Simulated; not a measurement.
## A hole started on one S atom in Ga2S3 (Cc)

Aim: find out whether an added hole stays on one S atom in Ga2S3 (Cc) by distorting the lattice there, how its energy compares with the band edge, and how the answer depends on the level of theory. The model is a cell of 40 host atoms.

Method: plane-wave PAW DFT, PBE0 form with 0.159 exact exchange; relaxation of all atoms of a supercell at fixed charge in a uniform background; PAW set soft_1.

In doubt: the hybrid run may have settled on a false gap or state, so the values of those runs are not to be relied on; a hybrid run on one k-point, which bears on gaps, levels and energies.

## (1) The structure

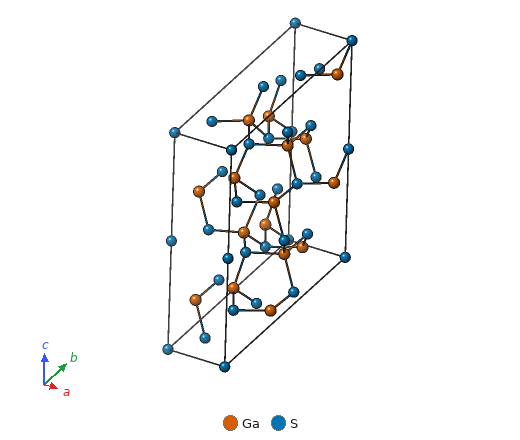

The cell as given, slightly off an axis (gallium orange, sulfur blue). Bonds to atoms that aren't drawn are left out. Some periodic images of atoms are drawn too.

The cell holds 40 atoms: 16 Ga and 24 S. Its edges and angles: a = 9.484 Å, b = 9.617 Å, c = 12.830 Å, α = 47.4°, β = 89.7°, γ = 84.4°. It derives from Ga2S3 (space group Cc). Nearest the centre at fractional (0.550, 0.467, 0.536): S36 at 0.00 Å, Ga16 at 2.45 Å, Ga7 at 2.46 Å, S20 at 3.51 Å, S27 at 3.55 Å, S21 at 3.63 Å, S30 at 3.66 Å, S38 at 3.67 Å. The cell carries charge +1.

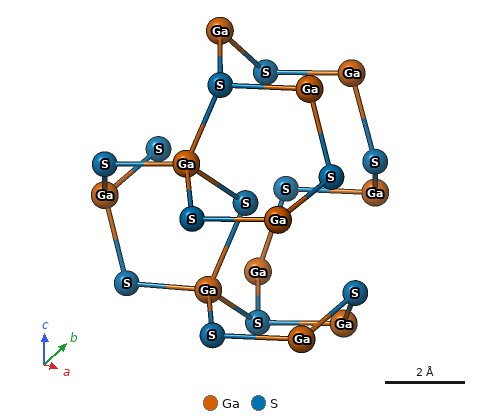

The atoms within 5 Å of the centre.

Screening for the image-charge correction: ε∞ = principal values (6.13, 6.27, 6.46), ε0 = principal values (8.56, 9.31, 13.43), computed on the host (DFPT, PBEsol).

The cell's shortest repeat is 9.5 Å.

The centre named in tables marks the trial (one S atom), and distances without another origin count from it. The distances above are those of the displaced start.

## (2) Relaxation with the hole, PBE0 (α = 0.159)

Semilocal functionals spread an added carrier through self-interaction, so the relaxation is made with exact exchange mixed in. Its share α is set to 1/ε∞ of the host. A carrier doesn't trap itself from the perfect lattice, where equivalent sites compete, so the atoms around the trial site start displaced and the spin starts there. The total moment is locked to that of one carrier.

Contents of qp1_M1_trap.hrelax/input.yaml:

```yaml
crystal:
  lattice:
    - [-3.60461404, 6.39417215, 6.00575128]
    - [7.51864054, 0.0, 5.99717609]
    - [11.12325458, 6.39417215, -0.00857519]
  atoms:
    - { symbol: Ga, position: [0.325057, 0.055595, 0.241731] }
    - { symbol: Ga, position: [0.325057, 0.055595, 0.741731] }
    - { symbol: Ga, position: [0.825057, 0.555595, 0.241731] }
    - { symbol: Ga, position: [0.825057, 0.555595, 0.741731] }
    - { symbol: Ga, position: [0.008269, 0.872383, 0.424943] }
    - { symbol: Ga, position: [0.008269, 0.872383, 0.924943] }
    - { symbol: Ga, position: [0.503246, 0.362054, 0.412137] }
    - { symbol: Ga, position: [0.508269, 0.372383, 0.924943] }
    - { symbol: Ga, position: [0.005953, 0.365625, 0.090774] }
    - { symbol: Ga, position: [0.005953, 0.365625, 0.590774] }
    - { symbol: Ga, position: [0.505953, 0.865625, 0.090774] }
    - { symbol: Ga, position: [0.505953, 0.865625, 0.590774] }
    - { symbol: Ga, position: [0.159226, 0.712352, 0.244047] }
    - { symbol: Ga, position: [0.159226, 0.712352, 0.744047] }
    - { symbol: Ga, position: [0.659226, 0.212352, 0.244047] }
    - { symbol: Ga, position: [0.671514, 0.183739, 0.76773] }
    - { symbol: S, position: [0.369633, 0.125228, 0.034101] }
    - { symbol: S, position: [0.369633, 0.125228, 0.534101] }
    - { symbol: S, position: [0.869633, 0.625228, 0.034101] }
    - { symbol: S, position: [0.869633, 0.625228, 0.534101] }
    - { symbol: S, position: [0.215899, 0.778961, 0.380367] }
    - { symbol: S, position: [0.215899, 0.778961, 0.880367] }
    - { symbol: S, position: [0.715899, 0.278961, 0.380367] }
    - { symbol: S, position: [0.715899, 0.278961, 0.880367] }
    - { symbol: S, position: [0.04029, 0.446515, 0.376041] }
    - { symbol: S, position: [0.04029, 0.446515, 0.876041] }
    - { symbol: S, position: [0.54029, 0.946515, 0.376041] }
    - { symbol: S, position: [0.54029, 0.946515, 0.876041] }
    - { symbol: S, position: [0.373959, 0.612847, 0.20971] }
    - { symbol: S, position: [0.373959, 0.612847, 0.70971] }
    - { symbol: S, position: [0.873959, 0.112847, 0.20971] }
    - { symbol: S, position: [0.873959, 0.112847, 0.70971] }
    - { symbol: S, position: [0.05018, 0.966921, 0.036468] }
    - { symbol: S, position: [0.05018, 0.966921, 0.536468] }
    - { symbol: S, position: [0.55018, 0.466921, 0.036468] }
    - { symbol: S, position: [0.55018, 0.466921, 0.536468], spin: 1.0 }
    - { symbol: S, position: [0.213532, 0.303569, 0.19982] }
    - { symbol: S, position: [0.213532, 0.303569, 0.69982] }
    - { symbol: S, position: [0.713532, 0.803569, 0.19982] }
    - { symbol: S, position: [0.713532, 0.803569, 0.69982] }
  host:
    repeats: [1, 1, 1]
    atoms:
      - { symbol: Ga, position: [0.325057, 0.055595, 0.241731] }
      - { symbol: Ga, position: [0.325057, 0.055595, 0.741731] }
      # ... 38 more atoms of the perfect host
total_charge: 1
basis:
  ecutwfc: 420
  xc_grid: 2
hamiltonian:
  xc: { preset: pbe0, exx: 0.159 }
  pseudopotentials: { kind: paw, paw: { folder: soft_1 } }
kpoints:
  mp_grid: { grid: [1, 1, 1] }
magnetization:
  spin_polarized: true
  initial_magnetization: 1
  spin_locking: { lock_magnetization: hard }
scf:
  occupations: { method: fixed }
  max_iter: 80
output:
  forces: true
  charged_corrections:
    epsilon: [[6.16, 0.0, -0.09], [0.0, 6.27, 0.0], [-0.09, 0.0, 6.43]]
    static_epsilon: [[9.44, 0.0, -1.87], [0.0, 9.31, 0.0], [-1.87, 0.0, 12.55]]
    defect_position: [0.55018, 0.466921, 0.536468]
relax:
  f_tol: 0.03
  max_steps: 45
  random_displacement: { amplitude: 0.02, seed: 828 }
checkpoint:
  write: "../qp1_M1_trap.hrelax.run"
  compress: false
  write_wavefunctions: true
  write_every: 100000
```

Run with:

```bash
> dft run input.yaml --threads 8 --pin off --max-ram 17899MiB --backend cpu --events-out ev --progress --plain --runs-dir out
```

Numbers of over 12 decimals in the logs are rounded to 6 here.

The log of the run:

```text
[... repeated set-up lines and file paths are left out, and long positions are rounded to six places ...]
Engine: dft, aarch64-unknown-linux-gnu
Pseudopotentials: kind: paw
Pseudopotential: Ga, paw, valence charge 13, recommended cutoff 420 eV (normal), soft_1/Ga.paw
Pseudopotential: S, paw, valence charge 6, recommended cutoff 420 eV (normal), soft_1/S.paw
Functional definition: unnamed
  parameter a_1 = 0.159
  exchange = (1 - a_1)*pbe_x + a_1*exact_x
  correlation = pbe_c
davidson cushion auto → on  (no smearing: the cushion is to keep the highest requested band from converging to the state above it; pin scf.eigensolver.cushion to override)
Crystal: 40 atoms, lattice volume = 853.911 Å³
Basis set: ecut = 420 eV, 16707 PW (Γ), exchange–correlation on 128×144×180 points (8 copies of the dense FFT grid, shifted against one another)
Bands: 216, of which v1, the nominal top of the filled ones, is band 176 counted from 1 (175 counted from 0)
Symmetry: 1 space group operations
k-points: 1
Non-local potential: Ga, projectors of the file, l = 0: 2, l = 1: 2, l = 2: 3, l = 3: 1
Non-local potential: S, projectors of the file, l = 0: 2, l = 1: 2, l = 2: 1
PAW form: soft (Blöchl's): semilocal exchange-correlation on the pseudo side does not see the compensation charge
PAW frozen core: Ga, regenerated for the run's functional, and the local potential with it (the file was generated under x = pbe(κ = 0.804, μ = 0.219515), c = pbe(β = 0.066725))
PAW frozen core: S, regenerated for the run's functional, and the local potential with it (the file was generated under x = pbe(κ = 0.804, μ = 0.219515), c = pbe(β = 0.066725))
PAW one-centre angular grid: Ga, 590 points (default); XC on 64 Gauss nodes
PAW one-centre angular grid: S, 110 points (default); XC on 64 Gauss nodes
Initial density: superposition of atomic densities (chi_scale 0.1, normalization cell, long waves kept (reshape's long-wave potential 0.02 eV rms))
Starting moments: Σ|m| = 1 μB on 1 of 40 sites
Initial wavefunctions: pseudopotential atomic-orbital guess
Functional: x = pbe(κ = 0.804, μ = 0.219515), c = pbe(β = 0.066725), warm-up for x = 0.841 pbe(κ = 0.804, μ = 0.219515) + 0.159 exact, c = pbe(β = 0.066725)
iter 1 solved again at ethr=4.05e-3 eV; its pass at ethr=1.00e-1 eV (dr2=1.42e1 eV) is discarded
SCF iter   1: F=—  HF=-82211.899436 eV  |F-HF|=—  |Δ(HF+E_count)|=         —  Δρ=2.17e-2 (↑2.17e-2 ↓2.17e-2)  dr2=1.42e1  dr2_m=7.82e-2  M=1.000 μB ∫|m|=1.105 μB  β_m=0.30  ethr=4.05e-3  ⟨swp⟩=11.0  Hψ=2597  notcnv=0
preconditioner: auto → none  [insulator: Δε(μ)=0.517 eV  Ē_g=13.743 eV  n_scr=196 (ndim 8)  ℏωp=23.8 eV  f_vac=0.000]
SCF iter   2: F=—  HF=-82209.582472 eV  |F-HF|=—  |Δ(HF+E_count)|=    2.32e0  Δρ=1.59e-2 (↑1.38e-2 ↓1.59e-2)  dr2=6.54e0  dr2_m=1.66e-1  M=1.000 μB ∫|m|=1.160 μB  β_m=0.39  ethr=4.05e-3  ⟨swp⟩=3.0  Hψ=990  notcnv=0
SCF iter   3: F=—  HF=-82210.174196 eV  |F-HF|=—  |Δ(HF+E_count)|=   5.92e-1  Δρ=1.13e-2 (↑9.48e-3 ↓1.13e-2)  dr2=7.69e0  dr2_m=5.93e-2  M=1.000 μB ∫|m|=1.123 μB  β_m=0.36  ethr=1.86e-3  ⟨swp⟩=4.0  Hψ=1086  notcnv=0
SCF iter   4: F=—  HF=-82209.103950 eV  |F-HF|=—  |Δ(HF+E_count)|=    1.07e0  Δρ=5.07e-3 (↑4.02e-3 ↓5.07e-3)  dr2=6.66e-1  dr2_m=2.07e-2  M=1.000 μB ∫|m|=1.125 μB  β_m=0.42  ethr=1.86e-3  ⟨swp⟩=3.0  Hψ=1009  notcnv=0
SCF iter   5: F=—  HF=-82209.114446 eV  |F-HF|=—  |Δ(HF+E_count)|=   1.05e-2  Δρ=3.16e-3 (↑1.99e-3 ↓3.16e-3)  dr2=5.60e-1  dr2_m=1.25e-2  M=1.000 μB ∫|m|=1.130 μB  β_m=0.38  ethr=1.90e-4  ⟨swp⟩=4.5  Hψ=1143  notcnv=0
SCF iter   6: F=—  HF=-82209.065020 eV  |F-HF|=—  |Δ(HF+E_count)|=   4.94e-2  Δρ=1.27e-3 (↑8.87e-4 ↓1.27e-3)  dr2=5.79e-2  dr2_m=2.93e-3  M=1.000 μB ∫|m|=1.128 μB  β_m=0.35  ethr=1.60e-4  ⟨swp⟩=3.0  Hψ=1002  notcnv=0
SCF iter   7: F=—  HF=-82209.062915 eV  |F-HF|=—  |Δ(HF+E_count)|=   2.11e-3  Δρ=4.71e-4 (↑4.58e-4 ↓4.71e-4)  dr2=1.19e-2  dr2_m=5.24e-4  M=1.000 μB ∫|m|=1.129 μB  β_m=0.31  ethr=1.65e-5  ⟨swp⟩=5.0  Hψ=1099  notcnv=0
iter 8 solved again at ethr=3.00e-7 eV; its pass at ethr=3.39e-6 eV (dr2=1.05e-3 eV) is discarded
SCF iter   8: F=—  HF=-82209.062331 eV  |F-HF|=—  |Δ(HF+E_count)|=   5.84e-4  Δρ=2.77e-4 (↑2.60e-4 ↓2.77e-4)  dr2=1.08e-3  dr2_m=3.28e-4  M=1.000 μB ∫|m|=1.132 μB  β_m=0.40  ethr=3.00e-7  ⟨swp⟩=3.0  Hψ=2126  notcnv=0
SCF iter   9: F=—  HF=-82209.062755 eV  |F-HF|=—  |Δ(HF+E_count)|=   4.24e-4  Δρ=2.45e-4 (↑1.49e-4 ↓2.45e-4)  dr2=8.54e-4  dr2_m=2.31e-4  M=1.000 μB ∫|m|=1.134 μB  β_m=0.46  ethr=3.00e-7  ⟨swp⟩=4.0  Hψ=1092  notcnv=0
SCF iter  10: F=—  HF=-82209.063551 eV  |F-HF|=—  |Δ(HF+E_count)|=   7.96e-4  Δρ=1.12e-4 (↑7.31e-5 ↓1.12e-4)  dr2=2.50e-4  dr2_m=4.80e-5  M=1.000 μB ∫|m|=1.135 μB  β_m=0.40  ethr=2.43e-7  ⟨swp⟩=3.0  Hψ=1064  notcnv=0
SCF iter  11: F=—  HF=-82209.063570 eV  |F-HF|=—  |Δ(HF+E_count)|=   1.98e-5  Δρ=4.91e-5 (↑4.49e-5 ↓4.91e-5)  dr2=8.08e-5  dr2_m=1.29e-5  M=1.000 μB ∫|m|=1.136 μB  β_m=0.36  ethr=7.12e-8  ⟨swp⟩=4.0  Hψ=1099  notcnv=0
SCF iter  12: F=—  HF=-82209.063584 eV  |F-HF|=—  |Δ(HF+E_count)|=   1.35e-5  Δρ=5.91e-5 (↑2.74e-5 ↓5.91e-5)  dr2=8.57e-5  dr2_m=1.13e-5  M=1.000 μB ∫|m|=1.137 μB  β_m=0.33  ethr=2.30e-8  ⟨swp⟩=4.0  Hψ=1072  notcnv=0
SCF iter  13: F=—  HF=-82209.063585 eV  |F-HF|=—  |Δ(HF+E_count)|=   1.44e-6  Δρ=2.69e-5 (↑1.61e-5 ↓2.69e-5)  dr2=1.20e-5  dr2_m=3.06e-6  M=1.000 μB ∫|m|=1.137 μB  β_m=0.35  ethr=2.30e-8  ⟨swp⟩=3.0  Hψ=954  notcnv=0
SCF iter  14: F=—  HF=-82209.063588 eV  |F-HF|=—  |Δ(HF+E_count)|=   2.25e-6  Δρ=1.80e-5 (↑8.50e-6 ↓1.80e-5)  dr2=6.33e-6  dr2_m=1.16e-6  M=1.000 μB ∫|m|=1.137 μB  β_m=0.34  ethr=3.41e-9  ⟨swp⟩=3.0  Hψ=1049  notcnv=0
SCF iter  15: F=—  HF=-82209.063588 eV  |F-HF|=—  |Δ(HF+E_count)|=   7.01e-7  Δρ=4.62e-6 (↑3.67e-6 ↓4.62e-6)  dr2=2.48e-7  dr2_m=8.88e-8  M=1.000 μB ∫|m|=1.137 μB  β_m=0.38  ethr=1.80e-9  ⟨swp⟩=3.0  Hψ=1033  notcnv=0
SCF iter  16: F=-82209.063588 eV  HF=-82209.063589 eV  |F-HF|=2.74e-8  |Δ(HF+E_count)|=   1.84e-7  Δρ=2.26e-6 (↑1.79e-6 ↓2.26e-6)  dr2=7.93e-8  dr2_m=1.93e-8  M=1.000 μB ∫|m|=1.137 μB  ethr=7.06e-11  ⟨swp⟩=5.0  Hψ=1553  notcnv=0
SCF 1 converged in 16 iterations: F = -82209.063588 eV  dr2 = 7.93e-8
  greatest PAW one-centre occupation: 0.995 electrons in one spin orbital (limit 2), on the Ga atom at site 12 (counted from 0), in its partial waves of l = 2
the semilocal start has a gap of 0.241 eV: under exact exchange another state, often on complex orbitals, can lie lower than the one that it leads to. A single point with scf.lower_state_search: full and scf.eigensolver.gamma_real: false can look for it
Initial density: handed on by an earlier stage of this run
[...]
relax step   5: F+E_penalty+E_count = -82227.10280529 eV  Δ(F+E_penalty+E_count) = -1.417e-3 eV  max|allowed force component| = 1.258e-2 eV/Å  Δτ_max = 0.0228 Å  (15 SCF iters, accepted)
hybrid SCF converged: 2 outer / 15 inner (+0 warm-up), last move |dexx| = 4.06e-6 eV, tail = 3.70e-8 eV
Magnetization: 1.0000 μB (176.0000 up, 175.0000 down)
Absolute magnetization: 1.2106 μB (∫|ρ↑−ρ↓|, with the PAW one-centre terms)
Spin contamination: 0.0031 ħ² per cell (⟨S²⟩ above its minimum at these occupations)
Per-site moments (μB) at R_I (Å): [(-0.00080791, 0.912831), (-0.000844077, 0.913166), (-0.000850243, 0.913418), [... 37 left out ...]
Free energy (F): -82227.102805 eV
Harris-Foulkes:  -82227.102805 eV  (|F-HF|=1.59e-9)
Internal energy: -82227.102805 eV  (E = F + TS)
E sigma→0 (E₀):  -82227.102805 eV
Fermi energy:    4.990068 (↑ 4.908725, ↓ 4.990068) eV
--- Per-component energies (eV) ---
  E_band       = -1941.687403
  E_kinetic    = 4292.572561
  E_local      = -31955.213699  (includes V_loc(G=0)·N_el)
  E_nonlocal   = -622.726784
  E_hartree    = 18314.750036
  E_xc         = -2665.908008
  E_vxc        = -2438.882637  (∫ρ·V_xc dr)
  E_exx        = -753.206079  (= α·E_x^exact, valence–valence)
  E_paw        = -46260.655867  (= ΣΔE_a)
  E_vpaw       = -6340.521690  (= ΣTr[D̂ρ^β])
  E_aug_tail   = -0.003204  (compensation charges beyond the density's cutoff)
  E_ewald      = -22576.096510
  E_core_change = -0.615250  (= ΣΔE_core)
  E_smearing   = -0.000000  (= −TS)
  E_closure    = -0.000000  (closes the sum)
  E_deformation_potential = 12.165372  (in the stress; not in F)
  Σ components = -82227.102805   (vs F -82227.102805, Δ=0.00e0)
--- Forces (eV/Å), atoms counted from 1 ---
  atom   1  Ga    -0.00486821    -0.00293230    -0.00531670
  atom   2  Ga     0.00060674     0.00419531    -0.00407403
  atom   3  Ga     0.00271984    -0.00283786     0.00080746
  atom   4  Ga    -0.00585797     0.00478512    -0.00467311
  atom   5  Ga    -0.00693146    -0.00213090    -0.00493990
  atom   6  Ga     0.00017226     0.00160884     0.00161881
  atom   7  Ga     0.00282252    -0.00169229    -0.00454625
  atom   8  Ga     0.00091930     0.00267739     0.00610521
  atom   9  Ga    -0.00140857    -0.00781731     0.00122838
  atom  10  Ga     0.00089483     0.00430091     0.00214010
  atom  11  Ga    -0.00186498     0.01130807     0.00148792
  atom  12  Ga    -0.00119081     0.00670712    -0.00223101
  atom  13  Ga    -0.00018648    -0.01257762     0.00081620
  atom  14  Ga     0.00314045     0.00254008    -0.00285792
  atom  15  Ga    -0.00228280    -0.00655320     0.00457736
  atom  16  Ga     0.00199941     0.00070661    -0.00176974
  atom  17  S      0.00427341     0.00115198    -0.00085844
  atom  18  S     -0.00015112     0.00223141     0.00401387
  atom  19  S     -0.00056732     0.00271121    -0.00026185
  atom  20  S      0.00151873     0.00028589     0.00129220
  atom  21  S      0.00004392     0.00145070     0.00267554
  atom  22  S     -0.00174867    -0.00280520     0.00122220
  atom  23  S     -0.00123932     0.00054246     0.00255671
  atom  24  S      0.00441161    -0.00144505     0.00473266
  atom  25  S      0.00469246     0.00265115    -0.00196171
  atom  26  S     -0.00097751    -0.00086413    -0.00084071
  atom  27  S     -0.00332816     0.00249157    -0.00040734
  atom  28  S     -0.00361503    -0.00430498    -0.00064779
  atom  29  S     -0.00029386     0.00352980    -0.00419574
  atom  30  S     -0.00236789    -0.00180874     0.00679706
  atom  31  S      0.00112699     0.00251523    -0.00236285
  atom  32  S     -0.00209419    -0.00333587     0.00174194
  atom  33  S     -0.00161218     0.01105867    -0.00464295
  atom  34  S      0.00595327     0.00111765     0.00096273
  atom  35  S     -0.00088450     0.00363601    -0.00594885
  atom  36  S      0.00052643    -0.00384414     0.00280946
  atom  37  S      0.00452333     0.00667648     0.00479081
  atom  38  S      0.00259389    -0.00469101     0.00028374
  atom  39  S     -0.00502141    -0.00918447    -0.00124705
  atom  40  S      0.00510252    -0.01185407     0.00058125
  max |Σ_I F_I| component: 5.42e-4 eV/Å
--- Charged-cell corrections in eV (Makov–Payne, q = +1.000 e, ε = [[9.440, 0.000, -1.870], [0.000, 9.310, 0.000], [-1.870, 0.000, 12.550]]) ---
  F (periodic)     = -82227.102805  (uncorrected; the corrections below are reported, never added to it)
  E_corr1          = +0.209271  (monopole, q²α_M/2ε̄L, of the cell on which ε is isotropic)
  F Makov-Payne    = -82226.893534  (F + E_corr1; no measured alignment; for a localised charge, not one spread in a band: unchecked)
  no potential alignment in this run, which stands beside a crystal: run the host's input off dft write-host-input, and read the two finished runs by dft place-levels (neither reads a slab, a wire or a sheet, whose cell leaves a vacuum)
--- Band table (eV) ---
  k-point 0 ↑: bands = ["-11.4404", "-11.4402", "-11.4377", "-11.4308", [... 188 left out ...] "10.4873", "10.4882", "10.5197", "10.6247"]
  k-point 0 ↓: bands = ["-11.4382", "-11.4381", "-11.4343", "-11.4278", [... 188 left out ...] "10.5081", "10.5089", "10.5217", "10.6376"]
  guard bands above this table: 20 of the run's 216 bands. The solve was not asked for them (output.publish_guard_bands: true or output.eigenvalues: true publishes all)
--- Relaxed structure (5 steps of the walk, 5 accepted, 0 SCFs on fresh bases) ---
  F+E_penalty+E_count = -82227.10280529 eV   max|allowed force component| = 1.258e-2 eV/Å
  atoms:
    - { symbol: Ga, position: [0.327122, 0.049821, 0.245408] }
    - { symbol: Ga, position: [0.327402, 0.049581, 0.745396] }
    - { symbol: Ga, position: [0.827362, 0.549553, 0.245459] }
    - { symbol: Ga, position: [0.827158, 0.549613, 0.745432] }
    - { symbol: Ga, position: [0.004801, 0.872089, 0.423094] }
    - { symbol: Ga, position: [0.004854, 0.872013, 0.922977] }
    - { symbol: Ga, position: [0.504823, 0.372200, 0.422780] }
    - { symbol: Ga, position: [0.504832, 0.371878, 0.923141] }
    - { symbol: Ga, position: [0.008743, 0.365811, 0.090745] }
    - { symbol: Ga, position: [0.009034, 0.365894, 0.590531] }
    - { symbol: Ga, position: [0.508961, 0.866106, 0.090572] }
    - { symbol: Ga, position: [0.508814, 0.865828, 0.590732] }
    - { symbol: Ga, position: [0.159692, 0.715398, 0.241257] }
    - { symbol: Ga, position: [0.159579, 0.715130, 0.741402] }
    - { symbol: Ga, position: [0.659545, 0.215056, 0.241476] }
    - { symbol: Ga, position: [0.659760, 0.215206, 0.741239] }
    - { symbol: S, position: [0.370378, 0.121060, 0.037330] }
    - { symbol: S, position: [0.370381, 0.121148, 0.537261] }
    - { symbol: S, position: [0.870308, 0.621200, 0.037278] }
    - { symbol: S, position: [0.870527, 0.620947, 0.537369] }
    - { symbol: S, position: [0.212874, 0.778657, 0.379786] }
    - { symbol: S, position: [0.213009, 0.778558, 0.879881] }
    - { symbol: S, position: [0.712955, 0.278527, 0.379891] }
    - { symbol: S, position: [0.712918, 0.278413, 0.879822] }
    - { symbol: S, position: [0.043137, 0.447618, 0.376111] }
    - { symbol: S, position: [0.042788, 0.447612, 0.876305] }
    - { symbol: S, position: [0.542718, 0.947633, 0.376291] }
    - { symbol: S, position: [0.543100, 0.947553, 0.876310] }
    - { symbol: S, position: [0.373999, 0.616790, 0.207081] }
    - { symbol: S, position: [0.373964, 0.616309, 0.707520] }
    - { symbol: S, position: [0.873927, 0.116392, 0.207416] }
    - { symbol: S, position: [0.874113, 0.116490, 0.707240] }
    - { symbol: S, position: [0.045199, 0.968222, 0.034166] }
    - { symbol: S, position: [0.045860, 0.968104, 0.534195] }
    - { symbol: S, position: [0.545952, 0.468121, 0.034141] }
    - { symbol: S, position: [0.545325, 0.467958, 0.534273] }
    - { symbol: S, position: [0.215929, 0.297969, 0.204354] }
    - { symbol: S, position: [0.216101, 0.297390, 0.704862] }
    - { symbol: S, position: [0.715923, 0.797058, 0.205347] }
    - { symbol: S, position: [0.716085, 0.797667, 0.704557] }
```

Elapsed: 6 min, on 8 threads of Arm Neoverse V2, shared host; peak memory 2.3 GiB.

(Part 1 of 2 ends here.)

[Logs are printed without paths, hosts, clocks, repeated set-up lines and the standing remarks that a program may print on its own settings, such as how far it seeks lower states.]

[Hosts, paths, dates, database ids (printed as entryN), source tags and the programs' standing remarks are cut or masked in the printed files.]

[For some hosts the program warned that the k-mesh of the response run may be too coarse for force constants and the static dielectric constant; such warnings are not shown here.]
